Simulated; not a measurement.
## Run report: Si16O, geometry relaxation (part 1 of 4)

Si16O (slab, 17 atoms in the cell), computed with DFT PBE, scalar-relativistic, plane waves, PAW, PAW set soft_1, spin-polarised.

The structure derives from an entry of the Crystallography Open Database. The input holds or restrains some coordinates. Forces given for the steps count only the free coordinates.

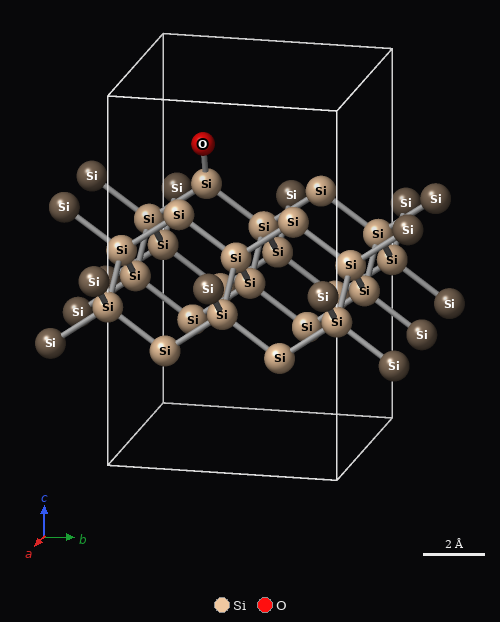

**Figure 1.** The starting structure (ball-and-stick view of the cell of the calculation, with the vacuum cut short, seen slightly off an axis; neighbours outside the cell are drawn fainter). An atom can appear more than once, as a periodic image. Near neighbours in the periodic cell (some may lie outside the picture): Si has 2 Si at 2.35 to 2.37 Å; Si has 4 Si at 2.35 to 2.39 Å; Si has 1 O at 1.56 Å and 2 Si at 2.35 Å; O has 1 Si at 1.56 Å.

### Key numbers

```csv
quantity,value
outcome,converged under the restraints of the input
electrons treated,70
free energy,−10725.9801 eV
"work function, top face",6.12 eV
"work function, bottom face",5.28 eV
Fermi energy,−2.359 eV
gap on the k-point mesh,none (metallic)
net moment of the cell,0.00 μB
integrated absolute moment,0.00 μB
final volume,1173.38 Å³
work function (upper face),6.12 eV
"largest force (length of the vector) at the end, held atoms and coordinates included",0.546 eV/Å
hardware,"4 threads of Arm Neoverse N1, 98 GiB of memory available, shared host"
wall time,4.6 min (CPU time 18 min)
peak memory,2.1 GiB
```

Warnings of the run: some starting moments were not kept.

### The input
```yaml
crystal:
  lattice:
    - [7.7350714452, 0.0, 0.0]
    - [0.0, 7.7350714452, 0.0]
    - [0.0, 0.0, 19.6115149267]
  atoms:
    - { symbol: Si, position: [0.0, 0.25, 0.2039618059] }
    - { symbol: Si, position: [0.0, 0.75, 0.2039618059] }
    - { symbol: Si, position: [0.5, 0.25, 0.2039618059] }
    - { symbol: Si, position: [0.5, 0.75, 0.2039618059] }
    - { symbol: Si, position: [0.0, 0.0, 0.2736851482] }
    - { symbol: Si, position: [0.0, 0.5, 0.2736851482] }
    - { symbol: Si, position: [0.5, 0.0, 0.2736851482] }
    - { symbol: Si, position: [0.5, 0.5, 0.2736851482] }
    - { symbol: Si, position: [0.25, 0.0, 0.3452315363] }
    - { symbol: Si, position: [0.25, 0.5, 0.3452315363] }
    - { symbol: Si, position: [0.75, 0.0, 0.3452315363] }
    - { symbol: Si, position: [0.75, 0.5, 0.3452315363] }
    - { symbol: Si, position: [0.25, 0.25, 0.4136098082] }
    - { symbol: Si, position: [0.25, 0.75, 0.4136098082] }
    - { symbol: Si, position: [0.75, 0.25, 0.4136098082] }
    - { symbol: Si, position: [0.75, 0.75, 0.4136098082] }
    - { symbol: O, position: [0.3125, 0.25, 0.4894008666], spin: 2.0 }
basis:
  ecutwfc: 420
kpoints:
  mp_grid: { grid: [4, 4, 1] }
hamiltonian:
  xc: pbe
  pseudopotentials: { kind: paw, paw: { folder: soft_1 } }
scf:
  occupations: { method: gaussian, width: 0.05 }
output:
  forces: true
  eigenvalues: true
  populations: true
magnetization:
  spin_polarized: true
relax:
  adjacent_minimum: "off"
  f_tol: 0.025
  max_steps: 16
  constraints:
    - { sites: [0, 1, 2, 3, 4, 5, 6, 7, 8, 9, 10, 11, 12, 13, 14, 15] }
    - { sites: [16], fix: xy }
efield:
  axis: 3
  dipole_correction: true
  ramp_width: 0.04
```

Run as:
```bash
dft run input.yaml --threads 4 --pin off --max-ram 12288MiB --backend cpu --events-out ev --progress --plain --runs-dir out
```

### Log
```
Engine: dft, aarch64-unknown-linux-gnu
Pseudopotentials: kind: paw
Pseudopotential: Si, paw, valence charge 4, recommended cutoff 420 eV (normal), [file]
Pseudopotential: O, paw, valence charge 6, recommended cutoff 420 eV (normal), [file]
Functional definition: PBE
  parameter kappa = 0.804
  parameter beta = 0.06672455060314922
  exchange = pbe_x(kappa = kappa, mu = beta*pi^2/3)
  correlation = pbe_c(beta = beta)
Crystal: 17 atoms, lattice volume = 1173.383 Å³
Basis set: ecut = 420 eV, 22909 PW (Γ), exchange–correlation on 108×108×270 points (8 copies of the dense FFT grid, shifted against one another)
Bands: 53, of which v1, the nominal top of the filled ones, is band 35 counted from 1 (34 counted from 0)
Symmetry: 2 space group operations
k-points: 9 of 16 (time reversal used)
Non-local potential: Si, projectors of the file, l = 0: 2, l = 1: 2, l = 2: 1
Non-local potential: O, projectors of the file, l = 0: 2, l = 1: 2, l = 2: 1
PAW form: soft (Blöchl's): semilocal exchange-correlation on the pseudo side does not see the compensation charge
PAW one-centre angular grid: Si, 110 points (default); XC on 64 Gauss nodes
PAW one-centre angular grid: O, 110 points (default); XC on 64 Gauss nodes
Initial density: superposition of atomic densities (neutral atoms: chi_scale 0, normalization atom)
Starting moments: Σ|m| = 2 μB on 1 of 17 sites
Initial wavefunctions: pseudopotential atomic-orbital guess
Functional: x = pbe(κ = 0.804, μ = 0.2195149727645171), c = pbe(β = 0.06672455060314922)
```
